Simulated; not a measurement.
**Bands by layer and vacuum level of the (111) face of CsCl-type SrCd (slab Sr6Cd5)**

How far below the vacuum do the levels of the (111) face of CsCl-type SrCd (slab Sr6Cd5) lie, and where along the normal do they sit?

Program: an electronic-structure code. Level of theory: DFT, PBEsol, plane-wave PAW, default files, scalar-relativistic, in the first sound run; inputs show where later runs differ. Results are calculated unless marked as measured.

## Step 1: Starting point

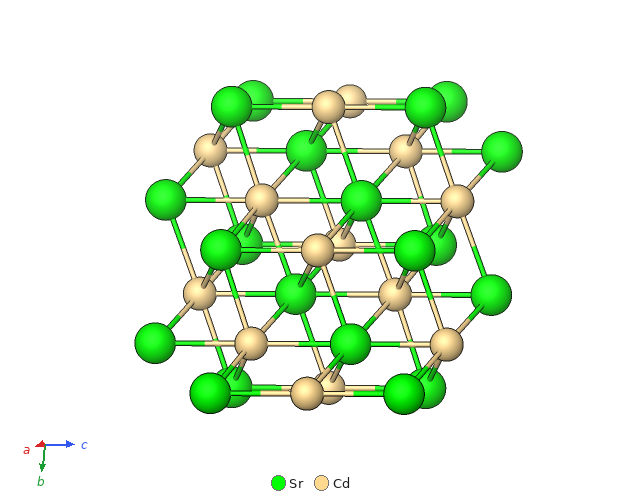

The cell as given, from the side, with the c axis across the page (strontium green, cadmium orange). 1×2×1 cells are drawn. Some periodic images of atoms are drawn too.

The cell holds 11 atoms: 6 Sr and 5 Cd. Its edges and angles: a = 5.661 Å, b = 5.661 Å, c = 24.556 Å, α = 90.0°, β = 90.0°, γ = 60.0°. It derives from SrCd. How the cell was made: not stoichiometric; both faces alike. Regions: L1, 1 atom (1 Sr); L2, 1 atom (1 Cd); L3, 1 atom (1 Sr); mid, 3 atoms (2 Sr and 1 Cd); rest, 5 atoms (3 Cd and 2 Sr). Vacuum lies along c.

## Step 2: Bands by layer

The main run: bands along the zone's path, each state's share in the top and middle regions, the DOS and the planar potential.

The input, input.yaml:

```yaml
crystal:
  lattice:
    - [5.6610968902, 0.0, 0.0]
    - [2.8305484451, 4.9026537202, 0.0]
    - [0.0, 0.0, 24.5556656378]
  atoms:
    - { symbol: Sr, position: [0.3333333333, 0.3333333333, 0.7333059774] }
    - { symbol: Cd, position: [0.6666666667, 0.6666666667, 0.6846006346] }
    - { symbol: Sr, position: [0.0, 0.0, 0.6388874948] }
    - { symbol: Cd, position: [0.3333333333, 0.3333333333, 0.5955255828] }
    - { symbol: Sr, position: [0.6666666667, 0.6666666667, 0.547059061] }
    - { symbol: Cd, position: [0.0, 0.0, 0.5] }
    - { symbol: Sr, position: [0.3333333333, 0.3333333333, 0.452940939] }
    - { symbol: Cd, position: [0.6666666667, 0.6666666667, 0.4044744172] }
    - { symbol: Sr, position: [0.0, 0.0, 0.3611125052] }
    - { symbol: Cd, position: [0.3333333333, 0.3333333333, 0.3153993654] }
    - { symbol: Sr, position: [0.6666666667, 0.6666666667, 0.2666940226] }
kpoints:
  mp_grid: { grid: [12, 12, 1] }
scf:
  occupations: { method: fermi_dirac, width: 0.05 }
  n_extra_bands: 22
hamiltonian:
  xc: pbesol
  pseudopotentials: { kind: paw }
output:
  forces: true
  write_potential: true
  volumetric_format: []
  dos:
    projected: true
    de: 0.05
    e_range: [-30, 12]
    method: { smearing: { sigma: 0.15, scheme: gaussian } }
  eigenstates:
    kpoints:
      - [-0.33333333, 0.33333333, 0.0]
      - [-0.375, 0.3125, 0.0]
      - [-0.41666667, 0.29166667, 0.0]
      - [-0.45833333, 0.27083333, 0.0]
      - [0.5, 0.25, 0.0]
      - [0.45833333, 0.22916667, 0.0]
      # [... 30 more points ...]
      - [-0.375, 0.25, 0.0]
      - [-0.35416667, 0.29166667, 0.0]
    e_range: [-8.0, 4.0]
    unfold:
      supercell_matrix: [[1, 0, 0], [0, 1, 0], [0, 0, 1]]
      layers:
        axis: 3
        edges: [0.103798, 0.382793, 0.3839, 0.6161, 0.617206, 0.896201]
```

Run with:

```bash
dft run input.yaml --threads 8 --pin off --max-ram 20480MiB --backend cpu --events-out ev --progress --plain --runs-dir out
```

Numbers of over 12 decimals in the logs are rounded to 6 here.

What it wrote:

```text
scf.n_extra_bands = 22 over 80 filled bands (N_el = 160.0): the run solves 102 bands
Engine: dft, aarch64-unknown-linux-gnu
Pseudopotentials: kind: paw
Pseudopotential: Sr, paw, valence charge 10, recommended cutoff 420 eV (normal), Sr.paw
Pseudopotential: Cd, paw, valence charge 20, recommended cutoff 420 eV (normal), Cd.paw
Functional definition: PBEsol
  exchange = pbesol_x
  correlation = pbesol_c
Crystal: 11 atoms, lattice volume = 681.528 Å³
Basis set: ecut = 420 eV, 13355 PW (Γ), exchange–correlation on 80×80×360 points (8 copies of the dense FFT grid, shifted against one another)
Bands: 102, of which v1, the nominal top of the filled ones, is band 80 counted from 1 (79 counted from 0)
Symmetry: 12 space group operations
Space group: P-3m1 (ITA 164), of the structure as read, at distance tolerance 8.8e-5 Å
k-points: 19 of 144
Non-local potential: Sr, projectors of the file, l = 0: 3, l = 1: 2, l = 2: 2
Non-local potential: Cd, projectors of the file, l = 0: 3, l = 1: 2, l = 2: 2, l = 3: 1
PAW form: soft (Blöchl's): semilocal exchange-correlation on the pseudo side does not see the compensation charge
PAW frozen core: Sr, regenerated for the run's functional, and the local potential with it (the file was generated under x = pbe(κ = 0.804, μ = 0.219515), c = pbe(β = 0.066725))
PAW frozen core: Cd, regenerated for the run's functional, and the local potential with it (the file was generated under x = pbe(κ = 0.804, μ = 0.219515), c = pbe(β = 0.066725))
PAW one-centre angular grid: Sr, 110 points (default); XC on 64 Gauss nodes
PAW one-centre angular grid: Cd, 590 points (default); XC on 64 Gauss nodes
Initial density: superposition of atomic densities (neutral atoms: chi_scale 0, normalization atom), corrected by the library's trained network
Initial wavefunctions: pseudopotential atomic-orbital guess
Functional: x = pbesol(κ = 0.804, μ = 0.123457), c = pbesol(β = 0.046)
SCF iter   1: F=—  HF=-61875.243466 eV  |F-HF|=—  |Δ(HF+E_count)|=         —  Δρ=2.08e-3  dr2=3.58e-2  ethr=1.77e-3  ⟨swp⟩=10.8  Hψ=9882  notcnv=0  defer=47
preconditioner: auto → LDOS  [metal: Δε(μ)=0.012 eV  Ē_g=12.259 eV  σ=0.050 eV  W_gap=0.06  n_scr=94 (ndim 8)  ℏωp=14.8 eV  f_vac=0.419  D(μ)=9.42/eV (n_scr^D=54)  β→1.0]
SCF iter   2: F=—  HF=-61875.264864 eV  |F-HF|=—  |Δ(HF+E_count)|=   2.14e-2  Δρ=2.56e-3  dr2=3.42e-2  ethr=2.24e-5  ⟨swp⟩=2.8  Hψ=4066  notcnv=0  defer=174
SCF iter   3: F=—  HF=-61875.254562 eV  |F-HF|=—  |Δ(HF+E_count)|=   1.03e-2  Δρ=6.55e-4  dr2=2.81e-3  ethr=2.14e-5  ⟨swp⟩=2.9  Hψ=3582  notcnv=0  defer=174
SCF iter   4: F=—  HF=-61875.253856 eV  |F-HF|=—  |Δ(HF+E_count)|=   7.05e-4  Δρ=1.10e-4  dr2=2.13e-4  ethr=1.76e-6  ⟨swp⟩=2.0  Hψ=2466  notcnv=0  defer=174
SCF iter   5: F=—  HF=-61875.253832 eV  |F-HF|=—  |Δ(HF+E_count)|=   2.48e-5  Δρ=7.02e-5  dr2=4.28e-5  ethr=1.33e-7  ⟨swp⟩=2.0  Hψ=2941  notcnv=0  defer=174
SCF iter   6: F=—  HF=-61875.253958 eV  |F-HF|=—  |Δ(HF+E_count)|=   1.26e-4  Δρ=2.31e-5  dr2=3.93e-6  ethr=2.67e-8  ⟨swp⟩=2.0  Hψ=3371  notcnv=0  defer=174
SCF iter   7: F=—  HF=-61875.253958 eV  |F-HF|=—  |Δ(HF+E_count)|=   3.51e-7  Δρ=1.02e-5  dr2=9.99e-7  ethr=2.46e-9  ⟨swp⟩=2.0  Hψ=3301  notcnv=0  defer=174
SCF iter   8: F=—  HF=-61875.253958 eV  |F-HF|=—  |Δ(HF+E_count)|=   3.46e-8  Δρ=4.20e-6  dr2=1.55e-7  ethr=6.25e-10  ⟨swp⟩=2.0  Hψ=2479  notcnv=0  defer=174
SCF iter   9: F=-61875.253958 eV  HF=-61875.253958 eV  |F-HF|=1.04e-8  |Δ(HF+E_count)|=   1.44e-8  Δρ=1.14e-6  dr2=1.56e-8  ethr=6.25e-11  ⟨swp⟩=19.2  Hψ=15573  notcnv=0
SCF 1 converged in 9 iterations: F = -61875.253958 eV  dr2 = 1.56e-8
  greatest PAW one-centre occupation: 1.000 electrons in one spin orbital (limit 2), on the Cd atom at site 7 (counted from 0), in its partial waves of l = 0
NSCF: frozen V_eff on 38 k-points
WARN: The output density's exchange-correlation potential varies sharply where the density is thin. Do not read a vacuum level from v_tot or v_xc, or from such a field of the output density. On a cell that repeats whose density bears no net charge and no dipole along the vacuum's axis use v_es (v_loc + v_h of the components); under efield.dipole_correction with no amplitude use v_es + v_field, which holds any externa [...]
SCF converged after 9 iterations
Free energy (F): -61875.253958 eV
Harris-Foulkes:  -61875.253958 eV  (|F-HF|=1.04e-8)
Internal energy: -61875.177156 eV  (E = F + TS)
E sigma→0 (E₀):  -61875.215557 eV
Entropy (-TS):   -0.076802 eV (-6.982 meV/atom)
Fermi energy:    3.612772 eV
--- Per-component energies (eV) ---
  E_band       = -3905.688725
  E_kinetic    = 3983.546624
  E_local      = -109952.821498  (includes V_loc(G=0)·N_el)
  E_nonlocal   = 1393.992261
  E_hartree    = 52834.841599
  E_xc         = -1900.401272
  E_vxc        = -2065.177239  (∫ρ·V_xc dr)
  E_paw        = -35927.265123  (= ΣΔE_a)
  E_vpaw       = -2934.930853  (= ΣTr[D̂ρ^β])
  E_aug_tail   = 0.000053  (compensation charges beyond the density's cutoff)
  E_ewald      = 27690.414317
  E_core_change = 2.515883  (= ΣΔE_core)
  E_smearing   = -0.076802  (= −TS)
  E_closure    = 0.000000  (closes the sum)
  Σ components = -61875.253958   (vs F -61875.253958, Δ=0.00e0)
--- Forces (eV/Å), atoms counted from 1 ---
  atom   1  Sr     0.00000000     0.00000000     0.00024931
  atom   2  Cd     0.00000000    -0.00000000     0.00529727
  atom   3  Sr     0.00000000     0.00000000     0.00799204
  atom   4  Cd    -0.00000000    -0.00000000    -0.00277114
  atom   5  Sr     0.00000000    -0.00000000    -0.09354352
  atom   6  Cd     0.00000000     0.00000000     0.00000000
  atom   7  Sr     0.00000000     0.00000000     0.09354352
  atom   8  Cd     0.00000000     0.00000000     0.00277114
  atom   9  Sr     0.00000000    -0.00000000    -0.00799204
  atom  10  Cd     0.00000000     0.00000000    -0.00529727
  atom  11  Sr     0.00000000    -0.00000000    -0.00024931
  max |Σ_I F_I| component: 2.14e-17 eV/Å
--- Band table (eV; the first three rows and the last of 19) ---
  k-point 0: bands = [... 76 lower, 2.9594, 3.3649, 3.3649, 3.6556, 4.0214, 4.0214, 4.1040, 4.6339, ... 18 higher]
  k-point 1: bands = [... 76 lower, 2.9922, 3.1959, 3.3893, 3.6682, 3.9738, 4.0281, 4.2581, 4.3754, ... 18 higher]
  k-point 2: bands = [... 76 lower, 3.0673, 3.0863, 3.2961, 3.4576, 3.8662, 4.0459, 4.3327, 4.5476, ... 18 higher]
  k-point 18: bands = [... 76 lower, 2.2776, 2.5463, 3.1410, 3.1410, 4.0529, 4.2264, 4.2264, 4.4125, ... 18 higher]
```

Wall time 43 s (8 threads of Arm Neoverse V1, shared host); peak memory 3.5 GiB.

The column dr2 measures how far the density is from self-consistency, as an energy; F and HF (Harris–Foulkes) agree once it is small.

This step gave:

```yaml
free_energy: -61875.2540 eV
energy_at_zero_smearing: -61875.2156 eV
smearing_term_ts: 0.07680 eV
fermi_energy: 3.613 eV
symmetry_operations: 12
zero_of_energy: Fermi level
share_of_occupied_states_in_no_projected_shell: 0.0552 of the occupied states in the window
dos_at_the_fermi_level: 9.233 states/eV/cell
work_function_upper_face: 2.481 eV
work_function_lower_face: 2.481 eV
```

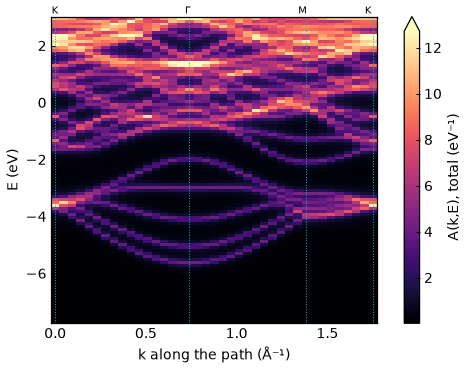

A(k,E), total over k along the path and E. Zero: Fermi level.

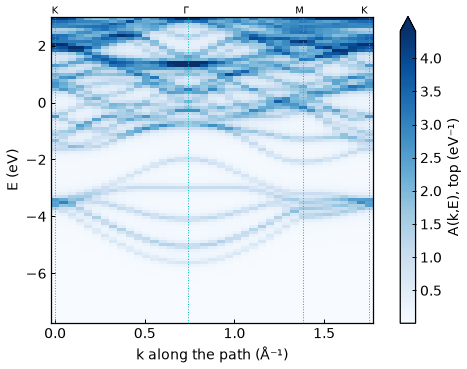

A(k,E), top over k along the path and E. Zero: Fermi level.

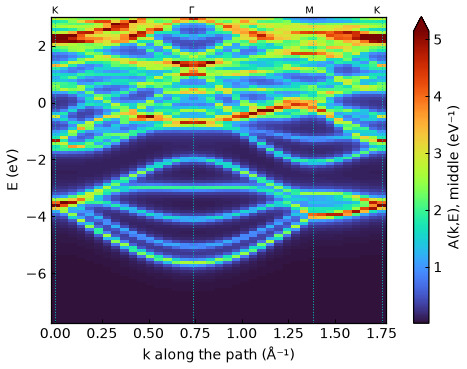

A(k,E), middle over k along the path and E. Zero: Fermi level.

Peaks of A(k,E) at the labelled points: for each region the eleven nearest the zero at most, each over 6 % of that point's highest, and the highest may be left out; weight and spread sum the levels within three half widths or 0.3 eV, so near peaks share levels. Peaks of the spectral function, the first 40 of 99 rows:

| point | weight on | E (eV) | A (1/eV) | weight near the peak | rms spread of levels (eV) |
| --- | --- | --- | --- | --- | --- |
| K | total | -1.6 | 4.855 | 3 | 0.126 |
| K | total | -1.34 | 8.739 | 4 | 0.19 |
| K | total | -1.08 | 4.91 | 3 | 0.127 |
| K | total | -0.48 | 8.213 | 2 | 0 |
| K | total | 0.46 | 6.031 | 3 | 0.082 |
| K | total | 0.62 | 9.734 | 4 | 0.127 |
| K | total | 0.8 | 6.473 | 4 | 0.155 |
| K | total | 0.98 | 5.869 | 4 | 0.204 |
| K | total | 1.28 | 8.957 | 3 | 0.137 |
| K | total | 1.88 | 10.82 | 5 | 0.107 |
| K | total | 2.02 | 12.6 | 7 | 0.147 |
| K | top | -1.6 | 1.31 | 0.684 | 0.131 |
| K | top | -1.34 | 1.878 | 1.067 | 0.209 |
| K | top | -1.06 | 1.744 | 0.79 | 0.134 |
| K | top | -0.48 | 2.588 | 0.63 | 0 |
| K | top | 0.62 | 3.395 | 1.415 | 0.127 |
| K | top | 0.8 | 2.535 | 1.48 | 0.152 |
| K | top | 0.98 | 2.093 | 1.359 | 0.207 |
| K | top | 1.28 | 2.647 | 0.935 | 0.142 |
| K | top | 1.86 | 4.201 | 1.827 | 0.097 |
| K | top | 2.02 | 4.658 | 2.288 | 0.14 |
| K | top | 2.24 | 3.537 | 1.993 | 0.137 |
| K | middle | -1.6 | 2.211 | 1.62 | 0.119 |
| K | middle | -1.34 | 4.956 | 1.849 | 0.158 |
| K | middle | -1.08 | 1.431 | 1.409 | 0.099 |
| K | middle | -0.48 | 3.007 | 0.732 | 0 |
| K | middle | 0.46 | 2.204 | 1.006 | 0.085 |
| K | middle | 0.62 | 2.897 | 1.152 | 0.117 |
| K | middle | 0.98 | 1.658 | 1.265 | 0.176 |
| K | middle | 1.28 | 3.624 | 1.119 | 0.126 |
| K | middle | 1.88 | 2.305 | 1.277 | 0.118 |
| K | middle | 2.24 | 6.788 | 2.904 | 0.103 |
| K | middle | 2.7 | 3.02 | 0.857 | 0.116 |
| Γ | total | -1.98 | 4.104 | 1 | 0 |
| Γ | total | -0.82 | 5.746 | 3 | 0.083 |
| Γ | total | -0.66 | 9.134 | 3 | 0.083 |
| Γ | total | -0.24 | 8.839 | 3 | 0.137 |
| Γ | total | 0.04 | 5.353 | 3 | 0.137 |
| Γ | total | 0.42 | 10.74 | 3 | 0.039 |
| Γ | total | 1.02 | 9.865 | 5 | 0.132 |

The DOS has structure finer than the step of the table below, so its rows give means over 2 eV, whole bins alone (the curve runs from -20.7 to 2.67 eV). Peaks (eV: height): total -18.7: 41.3, -17.7: 70.6, -8.5: 144; Cd 4d -8.5: 143; Cd 5s -3.5: 4.97; Sr 5s -3.9: 1.23, -1.0: 4.47, -0.5: 3.50, 1.3: 1.48.

* holds the states left over by the projection beside any projected weight of its own, shared among the starred shells. The DOS by E, zero at the Fermi level; means over each step; 7 of 8 lines; values in states/eV/cell:

```csv
E (eV),total,Cd 4d,Cd 5s,Sr 5s,Sr 4d*,Cd 5p*,Sr 5p
-18,17.9,0.0137,0.0500,0.0357,0,1.7e-4,0
-16,0,0,0,0,0,0,0
-14,0,0,0,0,0,0,0
-12,0,0,0,0,0,0,0
-10,9.6e-4,9.6e-4,0,0,0,0,5.4e-7
-8,25.0,24.9,0.0145,0.0317,0.0134,0.0112,0.0143
-6,0.341,3.2e-4,0.159,0.177,5.7e-4,6.4e-4,0.00374
-4,3.96,0.0157,2.94,0.825,0.0624,0.0540,0.0608
-2,2.42,0.00756,0.733,1.29,0.205,0.174,0.00946
0,8.49,0.0153,0.467,1.84,3.36,2.80,0.00947
```

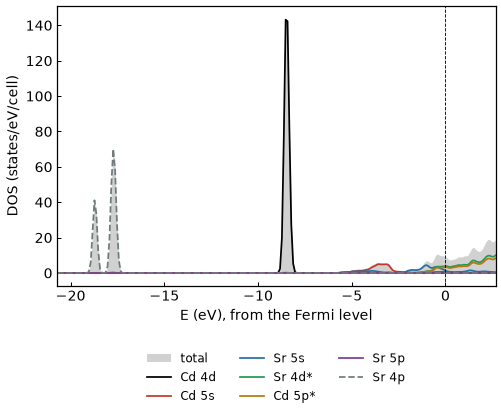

DOS against E.

Sums over each group's atoms; a table of it gives point samples, which can step over narrow peaks. DOS of the group against E, zero at the Fermi level; 7 of 18 lines; values in states/eV:

```csv
E (eV),other layers: Cd 4d,layer 2: Cd 4d,middle: Cd 4d,other layers: Cd 5s,other layers: Sr 5s,middle: Sr 5s,layer 2: Cd 5s
-20.0,0,0,0,0,0,0,0
-17.5,0.0132,0.00317,0.00601,0.0230,0.0127,0.0245,0.00601
-15.0,0,0,0,0,0,0,0
-12.5,0,0,0,0,0,0,0
-10.0,0,0,0,0,0,0,0
-7.5,0,0,0,0,0,0,0
-5.0,0.00170,6.8e-4,4.7e-4,0.529,0.227,0.329,0.138
-2.5,7.5e-4,4.2e-4,1.5e-4,0.461,0.00953,0.00798,0.0593
0.0,0.00839,0.00244,0.00243,0.405,0.513,0.452,0.103
2.5,0.00632,0.00201,0.00262,0.105,0.190,0.212,0.0386
```

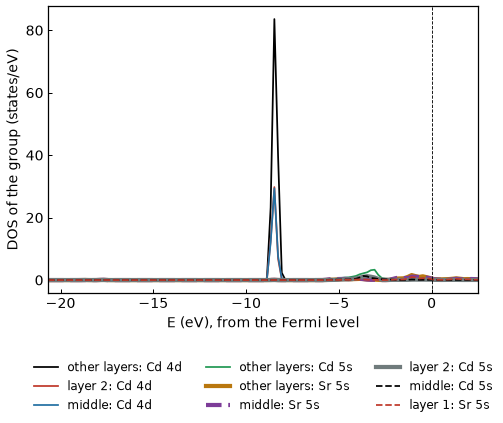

DOS of the group against E.

This run's widths, added to any smearing of the DOS itself: Gaussian 0.2 eV, Lorentzian 0.1 eV plus 0.05 an eV of depth. Table of intensity by binding energy, zero at the Fermi level; values in % of the maximum within 13 eV:

```
binding energy (eV)  21.2 eV  100 eV  900 eV  1486.7 eV  8047.8 eV
                  0     11.4    2.16   0.877      0.918       3.17
                  2     1.12   0.927   0.474      0.571       2.83
                  4    0.850    2.10    1.10       1.39       8.39
                  6     1.42    1.53    1.47       1.50       1.97
                  8     35.1    34.5    35.3       35.4       35.6
                 10     3.66    3.83    3.74       3.77       4.05
                 12        -   0.944   0.855      0.909       1.40
                 14        -   0.836   0.664      0.785       1.87
                 16        -    2.24    1.72       2.22       6.68
                 18        -    20.4    15.0       19.8       62.1
                 20        -    3.96    2.05       2.62       7.80
```

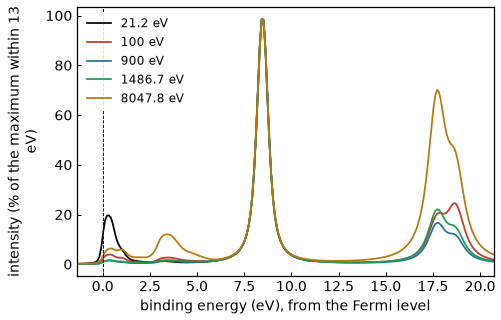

Intensity, plotted against binding energy.

Maxima picked by a test of local sharpness, so broad peaks and shoulders can be missing; peaks within 0.45 eV of a curve's cut are left out. Valence peaks, by row:

```
photon energy (eV)  binding energy (eV)  height (% of the maximum within 13 eV)  main shell  its share (%)
              21.2                 8.45                                     100       Cd 4d          99.82
              21.2                  0.3                                   19.78      Sr 4d*          93.73
               100                18.65                                   24.63       Sr 4p          99.54
               100                17.85                                   20.72       Sr 4p          99.25
               100                  8.5                                     100       Cd 4d          99.83
               900                17.75                                   16.73       Sr 4p          99.16
               900                 8.45                                     100       Cd 4d          99.91
              1487                17.75                                   22.19       Sr 4p          99.34
              1487                 8.45                                     100       Cd 4d          99.88
              8048                17.75                                   70.27       Sr 4p          99.57
              8048                 8.45                                     100       Cd 4d          99.52
              8048                  3.4                                   12.06       Cd 5s          90.78
              8048                    1                                   5.994       Sr 5s          59.67
              8048                 0.45                                   6.404       Sr 5s          47.17
```

The planar mean, electrostatic potential oscillates, so the rows of the table below give means over windows of 2.32 Å about each position, cut where the curve ends. Its maxima inside the range that stand out by 2 % of the span (Å: eV): 7.8: -3.42, 10.2: -3.37, 12.4: -3.34, 14.3: -3.37, 16.8: -3.42. Its minima: 6.5: -7.43, 8.9: -7.69, 11.2: -7.36, 13.4: -7.36, 15.7: -7.69, 18.0: -7.43.

From the Fermi level. Planar mean, electrostatic potential against z; means over each step:

| z (Å) | planar mean, electrostatic potential (eV) |
| --- | --- |
| 1.16 | 2.48 |
| 3.48 | 2.38 |
| 5.80 | -2.01 |
| 8.12 | -5.09 |
| 10.44 | -5.03 |
| 12.76 | -4.89 |
| 15.08 | -5.15 |
| 17.40 | -4.77 |
| 19.72 | 1.43 |
| 22.04 | 2.46 |
| 24.36 | 2.48 |

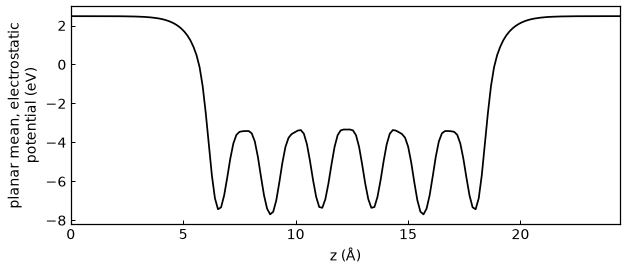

Planar mean, electrostatic potential against z.

The broadened DOS, unweighted empty DOS by E, zero at the Fermi level; read off at these points:

```csv
E (eV),"broadened DOS, unweighted empty DOS (states/eV/cell)"
-0.93,1.1e-4
-0.62,0.0193
-0.23,1.29
-0.03,3.71
0.07,5.09
0.38,7.65
0.78,9.03
1.07,10.2
1.38,12.4
1.77,13.4
2.08,15.7
```

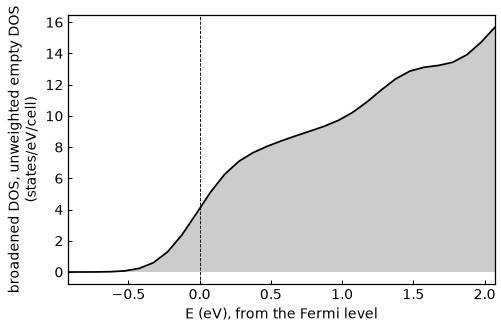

Broadened DOS, unweighted empty DOS, plotted against E.

The spectra weight each projected shell by its atomic cross section (Dirac–Hartree–Slater) and angular factor, for unpolarised light with the analyser at 54.7° from the beam. Broadening, on top of any smearing of the DOS itself: a Gaussian of 0.2 eV and a Lorentzian of 0.1 eV plus 0.05 times the binding energy (full widths), Fermi edge at 300 K. Each atom is damped by exp[−depth/(λ cos θ)], θ = 60° from the normal, λ from the universal curve. Curves are cut 10 eV under the photon energy, above any shell that the free atom's threshold puts out of reach, or at the lower edge of the window: 11.2 eV at 21.2 eV, 20.8 eV at 100 eV, 20.8 eV at 900 eV, 20.8 eV at 1486.7 eV and 20.8 eV at 8047.8 eV. A star in tables and legends marks shells that hold the states left over by the projection (5.5 % of the filled ones), a stand-in for orbitals that the files don't project on. Dipole terms alone, which is rough above 3 keV; no background, satellites or final-state effects.

Share of each shell in the spectrum's area (%), by photon energy:

```csv
shell,21.2 eV,100 eV,900 eV,1486.7 eV,8047.8 eV
Sr 5s,0.4,1.5,0.5,0.6,2.7
Sr 4p,0.0,35.4,26.8,32.2,54.1
Cd 5s,0.1,2.3,1.2,1.6,7.7
Cd 4d,83.3,59.3,70.8,65.0,35.0
Sr 4d*,15.4,1.3,0.5,0.4,0.1
```

Cross sections used, in Mb an electron:

```
 shell  21.2 eV  100 eV  900 eV  1486.7 eV  8047.8 eV
 Sr 5s    0.031   0.011  3.8e-4     1.6e-4     5.2e-6
 Sr 4p        -   0.056  0.0047     0.0018     2.3e-5
 Cd 5s   0.0084   0.020  8.8e-4     3.6e-4     1.4e-5
 Cd 4d     0.96   0.086  0.0091     0.0026     1.1e-5
Sr 4d*      2.5   0.023  0.0010     2.4e-4     5.6e-7
```

[end of part 1 of 2]

[Logs are printed without paths, hosts, clocks, repeated set-up lines and the standing remarks that a program may print on its own settings, such as how far it seeks lower states.]

[Hosts, paths, dates, database ids (printed as entryN), source tags and the programs' standing remarks are cut or masked in the printed files.]

[Maps of the electrostatic potential energy from the program leave out the sawtooth potential of an applied field or a dipole correction, so their vacuum need not be flat; work functions include it.]
